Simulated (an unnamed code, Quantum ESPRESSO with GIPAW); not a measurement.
# Cs2Se: NMR parameters from first principles

Aim: the magnetic shielding tensor of every site in Cs2Se and the field gradients at its nuclei.

Method: DFT, PBEsol, plane-wave PAW (pslibrary 1.0.0 recipes), scalar-relativistic, GIPAW; a patched development version of the program, in Quantum ESPRESSO with GIPAW 8.0dev (patched build).

### 1. Set-up

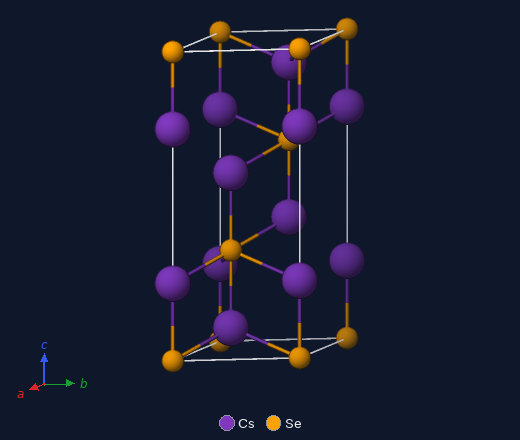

The cell as given, slightly off an axis (caesium purple, selenium orange). This picture shows the conventional cell, with its axes. Some periodic images of atoms are drawn too.

The cell is a computed entry of the Materials Project; it need not be the form that is stable at ambient conditions.

A relaxation of the atoms beforehand (unnamed code) moved none by more than 0.003 Å.

### 2. Ground state

First the ground state. The response equations take the occupied wavefunctions as exact, so conv_thr is set much tighter than for an energy. No empty states are asked for: the response is solved without them. The mesh has a spacing of 0.22 Å⁻¹ at most. The PAW files were made with ld1.x from the pslibrary 1.0.0 recipes, with GIPAW reconstruction switched on (the recipe of Cs slightly mended, as the packaged one fails to give a sound file).

Input file scf.in:

```
&control
  calculation = 'scf'
  prefix = 'x'
  outdir = './tmp/'
  pseudo_dir = './'
/
&system
  ibrav = 0
  nat = 3
  ntyp = 2
  ecutwfc = 65
  ecutrho = 390
  nbnd = 17
/
&electrons
  conv_thr = 1.0d-10
  mixing_beta = 0.7
  electron_maxstep = 100
/
ATOMIC_SPECIES
  Cs 132.905 Cs.pbesol-spnd-kjpaw_psl.1.0.0-gipaw.UPF
  Se 78.971 Se.pbesol-dn-kjpaw_psl.1.0.0-gipaw.UPF
CELL_PARAMETERS angstrom
  2.98894639 1.72566900 4.87140170
  -2.98894639 1.72566900 4.87140170
  0.00000000 -3.45133800 4.87140170
ATOMIC_POSITIONS crystal
  Cs 0.25055012 0.25055012 0.25055012
  Cs 0.74944988 0.74944988 0.74944988
  Se 0.00000000 0.00000000 0.00000000
K_POINTS automatic
  6 6 6 0 0 0
```

The run is started by

```console
mpirun -np 4 pw.x -nk 4 -in scf.in > scf.out
```

What it wrote:

```text
using ibrav=0 with symmetry is DISCOURAGED, use correct ibrav instead

     bravais-lattice index     =            0
     lattice parameter (alat)  =      11.2819  a.u.
     unit-cell volume          =    1017.3665 (a.u.)^3
     number of atoms/cell      =            3
     number of atomic types    =            2
     number of electrons       =        34.00
     number of Kohn-Sham states=           17
     kinetic-energy cutoff     =      65.0000  Ry
     charge density cutoff     =     390.0000  Ry
     scf convergence threshold =      1.0E-10
     mixing beta               =       0.7000
     number of iterations used =            8  plain     mixing
     Exchange-correlation= SLA-PW-PSX-PSC
                           (   1   4  10   8   0   0   0)
[...]
Cs                9.00   132.90500     Cs( 1.00)
     Se               16.00    78.97100     Se( 1.00)

     12 Sym. Ops., with inversion, found
[...]
number of k points=    32
[...]
Dense  grid:   132435 G-vectors     FFT dimensions: (  72,  72,  72)

     Smooth grid:    71891 G-vectors     FFT dimensions: (  60,  60,  60)

     Initial potential from superposition of free atoms

     starting charge      33.9219, renormalised to      34.0000
     Starting wfcs are   19 randomized atomic wfcs

     Self-consistent Calculation

     iteration #  1     ecut=    65.00 Ry     beta= 0.70
     Davidson diagonalization with overlap
     ethr =  1.00E-02,  avg # of iterations =  1.7

     Threshold (ethr) on eigenvalues was too large:
     Diagonalizing with lowered threshold

     Davidson diagonalization with overlap
     ethr =  8.82E-04,  avg # of iterations =  1.8

     total energy              =   -1217.56661353 Ry
     estimated scf accuracy    <       0.27704550 Ry

     iteration #  2     ecut=    65.00 Ry     beta= 0.70
     Davidson diagonalization with overlap
     ethr =  8.15E-04,  avg # of iterations =  4.6

     total energy              =   -1217.61980495 Ry
     estimated scf accuracy    <       0.26457564 Ry

     iteration #  3     ecut=    65.00 Ry     beta= 0.70
[...]
total energy              =   -1217.68123067 Ry
     estimated scf accuracy    <       0.00243067 Ry

[...]
total energy              =   -1217.68195825 Ry
[...]
iteration # 10     ecut=    65.00 Ry     beta= 0.70
     Davidson diagonalization with overlap
     ethr =  2.61E-12,  avg # of iterations =  5.4

     total energy              =   -1217.68195825 Ry
     estimated scf accuracy    <          2.4E-10 Ry

     iteration # 11     ecut=    65.00 Ry     beta= 0.70
     Davidson diagonalization with overlap
     ethr =  7.07E-13,  avg # of iterations =  4.5

     End of self-consistent calculation
     [one-electron energies left out]

!    total energy              =   -1217.68195825 Ry
     total all-electron energy =    -35992.474820 Ry
     estimated scf accuracy    <          5.9E-11 Ry

     The total energy is the sum of the following terms:
     one-electron contribution =    -288.62076600 Ry
     hartree contribution      =     152.59552854 Ry
     xc contribution           =     -70.31338848 Ry
     ewald contribution        =    -160.02914946 Ry
     one-center paw contrib.   =    -851.31418285 Ry

     convergence has been achieved in  11 iterations
[...]
JOB DONE.
```

It converged in 11 cycles to an estimated accuracy of 6e-11 Ry, on 32 irreducible k-points.

### 3. GIPAW: job nmr

The job finds the current that a weak uniform field induces (applied as a long wave, q_gipaw) and the field that this current makes at each nucleus. On atoms with p or d valence electrons much of the paramagnetic part arises close to the nucleus, where the PAW partial waves rebuild the true states. pawproj makes the reconstruction use the PAW data sets' own projectors.

Input file nmr.in:

```
&inputgipaw
  job = 'nmr'
  prefix = 'x'
  tmp_dir = './tmp/'
  restart_mode = 'from_scratch'
  verbosity = 'low'
  q_gipaw = 0.01
  spline_ps = .true.
  conv_threshold = 1.0d-14
  use_nmr_macroscopic_shape = .false.
  pawproj(1) = .true.
  pawproj(2) = .true.
/
```

The run is started by

```console
mpirun -np 4 gipaw.x -in nmr.in > nmr.out
```

What it wrote:

```text
[banner, memory and clock lines left out]
[a note of our patched build left out]

     Parallelizing q-star over 1 images

     IMPORTANT: XC functional enforced from input :
     Exchange-correlation= PBESOL
                           (   1   4  10   8   0   0   0)
     Any further DFT definition will be discarded
     Please, verify this is what you really want

[...]
projs nearly linearly dependent: l=0  n1,n2= 1, 2  s=  0.99599683
[...]
WARNING: some symmetry operations do not permute x, y and z, so the susceptibility and the shape term are
     wrong: all shieldings move alike (in wurtzite BN nosym gave 13 and 6 ppm more at 3 and 6 points an axis).
     Run pw.x with nosym, and raise the mesh until the susceptibility stays

     alpha_pv=     90.2252 eV

     spline_ps is .false., expect some extrapolation errors

     q-space interpolation up to    78.00 Rydberg

     GIPAW job: nmr
     NMR macroscopic correction: no
[...]
Computing the magnetic susceptibility     isolve=0    ethr=  0.1000E-13
     Starting from scratch
     k-point #    1 of    32      pool #  1
[...]
End of magnetic susceptibility calculation

     f-sum rule (1st term):
           -30.4617          0.0000          0.0000
             0.0000        -30.4617         -0.0000
             0.0000         -0.0000        -30.4618

     f-sum rule (2nd term):
             0.2571          0.0000          0.0000
             0.0000          0.2571          0.0000
             0.0000          0.0000          0.2572

     f-sum rule (should be   -30.2045):
           -30.2047          0.0000          0.0000
             0.0000        -30.2047         -0.0000
             0.0000         -0.0000        -30.2047

[... susceptibilities left out ...]
     Contributions to the NMR chemical shifts: -------------------------------

     Macroscopic shape contribution in ppm:                    0.00
             0.0000          0.0000          0.0000
             0.0000          0.0000          0.0000
             0.0000          0.0000          0.0000

     Core contribution in ppm:

     Atom  1  Cs  pos: (  0.000000  0.000000  0.613320)  core sigma:        5983.18
     Atom  2  Cs  pos: (  0.000000  0.000000  1.834573)  core sigma:        5983.18
     Atom  3  Se  pos: (  0.000000  0.000000  0.000000)  core sigma:        2629.72

     Bare contribution in ppm:

     Atom  1  Cs  pos: (  0.000000  0.000000  0.613320)  bare sigma:          82.44
[...]
Atom  2  Cs  pos: (  0.000000  0.000000  1.834573)  bare sigma:          82.44
[...]
Atom  3  Se  pos: (  0.000000  0.000000  0.000000)  bare sigma:          65.87
[...]
Diamagnetic contribution in ppm:

     Atom  1  Cs  pos: (  0.000000  0.000000  0.613320)  dia sigma:         -22.59
[...]
Atom  2  Cs  pos: (  0.000000  0.000000  1.834573)  dia sigma:         -22.59
[...]
Atom  3  Se  pos: (  0.000000  0.000000  0.000000)  dia sigma:         317.69
[...]
Paramagnetic contribution in ppm:

     Atom  1  Cs  pos: (  0.000000  0.000000  0.613320)  para sigma:       -3811.24
[...]
Atom  2  Cs  pos: (  0.000000  0.000000  1.834573)  para sigma:       -3811.24
[...]
Atom  3  Se  pos: (  0.000000  0.000000  0.000000)  para sigma:        -672.05
[...]
Paramagnetic US occ-occ contribution in ppm:

     Atom  1  Cs  pos: (  0.000000  0.000000  0.613320)  para_oo sigma:          -1.55
[...]
Atom  2  Cs  pos: (  0.000000  0.000000  1.834573)  para_oo sigma:          -1.55
[...]
Atom  3  Se  pos: (  0.000000  0.000000  0.000000)  para_oo sigma:           5.10
[...]
Paramagnetic US L_R Q_R contribution in ppm:

     Atom  1  Cs  pos: (  0.000000  0.000000  0.613320)  para_lq sigma:        2643.60
[...]
Atom  2  Cs  pos: (  0.000000  0.000000  1.834573)  para_lq sigma:        2643.60
[...]
Atom  3  Se  pos: (  0.000000  0.000000  0.000000)  para_lq sigma:        -857.34
[...]
Total NMR chemical shifts in ppm: ---------------------------------------
     (adopting the Simpson convention for anisotropy and asymmetry)-----------

     Atom  1  Cs  pos: (  0.000000  0.000000  0.613320)  Total sigma:        4873.83
          4875.0700         -0.0000         -0.0000
            -0.0000       4875.0700         -0.0000
            -0.0000         -0.0000       4871.3558

     Cs      1    anisotropy:     -3.71    eta:    0.0000
[...]
Atom  2  Cs  pos: (  0.000000  0.000000  1.834573)  Total sigma:        4873.83
[... its tensor is left out ...]
     Atom  3  Se  pos: (  0.000000  0.000000  0.000000)  Total sigma:        1488.99
          1487.6844          0.0000         -0.0000
            -0.0000       1487.6844         -0.0000
             0.0000         -0.0000       1491.5983

     Se      3    anisotropy:      3.91    eta:    0.0000
[...]
```

The f-sum rule is met to 2.0e-4 of 30.2 (6.6e-4 %). Converged shieldings require that this miss be small, but a small miss does not prove them. gipaw.x warns that with these symmetry operations the susceptibility and the shape term are unreliable; the other terms are not touched.

From the symmetric part of each tensor, with principal values σ11 ≤ σ22 ≤ σ33: σ_iso is their mean, the span is σ33 − σ11 and the skew 3(σ_iso − σ22)/span. (gipaw.x prints an anisotropy in another convention.)

| site | atom no. | atoms in cell | σ_iso (ppm) | span (ppm) | skew |
| --- | --- | --- | --- | --- | --- |
| Cs | 1 | 2 | 4874 | 4 | -1.00 |
| Se | 3 | 1 | 1489.0 | 3.9 | 1.00 |

The macroscopic shape term is switched off. For a spherical sample the valence susceptibility of this run would add about 6 ppm to every site, a rough estimate, since the susceptibility converges slowly and lacks part of the PAW terms, above all in hexagonal and trigonal cells. Differences within the crystal don't depend on it, but shieldings of different compounds can't be compared to better than a few ppm without it.

An axis of order three or more runs through Cs and Se, so two principal values coincide and the skew is ±1. In this run the largest span is that of Se (site symmetry -3m), with principal values 1487.7, 1487.7 and 1491.6 ppm.

How the isotropic values are made up (ppm). The core part is that of the free atom's core; bare is the current of the smooth valence states; the last two are what the PAW spheres add to the diamagnetic and the paramagnetic current:

| site | core | bare | reconstruction, dia | reconstruction, para |
| --- | --- | --- | --- | --- |
| Cs | 5983.2 | 82.4 | -22.6 | -1169.2 |
| Se | 2629.7 | 65.9 | 317.7 | -1524.3 |

### 4. Quadrupolar couplings

133Cs has a quadrupole moment, which couples to the field gradient and broadens the lines. The gradient is a property of the ground-state density and needs no response; it is taken from a second code that counts the whole PAW charge. C_Q = eQV_zz/h, with Q = -0.00343 barn for 133Cs.

This step: DFT, PBEsol, plane-wave PAW, default files (PAW set soft_2), scalar-relativistic, field gradients (unnamed code), on the same atoms.

Input file input.yaml:

```yaml
crystal:
  lattice:
    - [2.9889463891, 1.7256690024, 4.8714016967]
    - [-2.9889463891, 1.7256690024, 4.8714016967]
    - [0.0, -3.4513380047, 4.8714016967]
  atoms:
    - { symbol: Cs, position: [0.25055012, 0.25055012, 0.25055012] }
    - { symbol: Cs, position: [0.74944988, 0.74944988, 0.74944988] }
    - { symbol: Se, position: [0.0, 0.0, 0.0] }
kpoints:
  mp_grid: { grid: [6, 6, 6] }
scf:
  occupations: { method: fixed }
hamiltonian:
  xc: pbesol
output:
  forces: false
  stress: false
  efg: { quadrupole_moments_barn: { Cs: -0.00343 } }
```

The run is started by

```console
dft run input.yaml --threads 4 --pin off --max-ram 8192MiB --backend cpu --events-out ev --progress --plain --runs-dir out
```

What it wrote:

```text
[... set-up, SCF cycles and energies left out ...]
--- PAW observables at the nuclei: V_zz in 10²¹ V/m², potentials from the cell's mean, atoms counted from 1 ---
  atom   1  Cs V_zz =    +0.110717   η = 0.0000   by run symmetry: allowed   C_q = -0.0092 MHz
  atom   2  Cs V_zz =    +0.110717   η = 0.0000   by run symmetry: allowed   C_q = -0.0092 MHz
  atom   3  Se V_zz =    +0.061585   η = 0.0000   by run symmetry: allowed
[the lines on potentials at the nuclei are left out]
```

Wall time 0.74 s (4 threads); peak memory 0.55 GiB.

The same from gipaw.x, job efg, which warns that it leaves out the neighbours' augmentation charge. V_zz in 10²¹ V/m²:

| site | unnamed code | gipaw.x | η_Q, first | η_Q, second |
| --- | --- | --- | --- | --- |
| Cs | 0.111 | 0.102 | 0.00 | 0.00 |
| Se | 0.062 | 0.061 | 0.00 | 0.00 |

Gradients over 0.05 agree within 8 %.

### 5. Sites, surroundings and shifts

Covalently bonded atoms count as neighbours within 1.18 times the sum of their radii. Otherwise a cation's neighbours lie within 1.2 times its shortest bond (1.3 for large cations, each anion's radius taken off where they differ), and an anion's are the cations that count it.

| site | atom no. | atoms in cell | surroundings | bonds (Å) | σ_iso (ppm) | C_Q (MHz) | η_Q |
| --- | --- | --- | --- | --- | --- | --- | --- |
| Cs | 1 | 2 | CsSe4 | 3.66 to 3.66 | 4874 | -0.01 | 0.00 |
| Se | 3 | 1 | bound to Cs8 | 3.66 to 3.66 | 1489.0 | - | - |

### 6. Results

- 77Se shielding without shape term: 1489.0 ppm
- 133Cs shielding without shape term: 4874 ppm
- 133Cs size of C_Q: 0.01 MHz

77Se has one site (bound to Cs8), with isotropic shielding 1489.0 ppm (shape term left out). A shift needs a reference, δ = σ_ref − σ, fixed on measured compounds; for 77Se of this kind at this level too few were at hand, or they scattered too widely about a line, so none is given. No sound run at another cutoff or mesh is at hand, so convergence rests on the f-sum rule and on experience with these files. Spin-orbit coupling is missing, which matters for Cs. The scalar-relativistic files are used with non-relativistic response operators, which weighs most on the heavy atoms' own shieldings. This build of gipaw.x prints that it is not audited and that its numbers are no references by themselves. It also reports spline_ps as false although the input sets it; why was not traced.

[Banner, clock, file and message-heading lines were taken out of the pw.x and gipaw.x logs.]

[Logs are printed without paths, hosts, clocks, repeated set-up lines and the standing remarks that a program may print on its own settings, such as how far it seeks lower states.]

[Hosts, paths, dates, database ids (printed as entryN), source tags and the programs' standing remarks are cut or masked in the printed files.]

[Where no reference line passes its bar on scatter, no shift is given, so a measured shift of this compound may stand uncompared.]
